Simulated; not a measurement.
# How the 6p states of Pb change at the (211) surface

A free-standing slab of Pb with (211) faces, 16 atomic layers thick. A PBEsol calculation by the program (a plane-wave cutoff of 420 eV and 14 × 14 × 1 k-points). Curves are smoothed (Gaussian, σ = 0.15 eV).

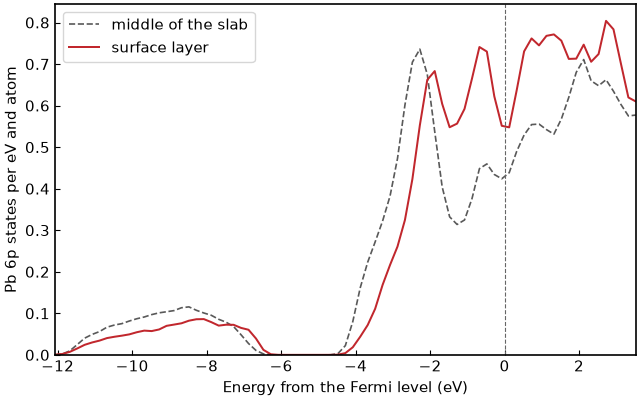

In the range drawn the filled Pb 6p states of a surface atom lie at −2.49 eV on average, those of an atom in the middle of the slab at −3.22 eV. At the Fermi level the surface atom has 0.55 Pb 6p states per eV, the inner one 0.43.

Spin–orbit coupling is left out. It splits the 6p states of Pb by over 1 eV, so the real states there look different. So thin a slab has no true bulk in its middle.

Measured cost: 5.3 min on 4 threads of Arm Neoverse V1, shared host (SCF, states at listed k-points, fields at the nuclei and DOS, PBEsol, Pb, 16 atoms, k-mesh 14×14×1, cutoff 420 eV).
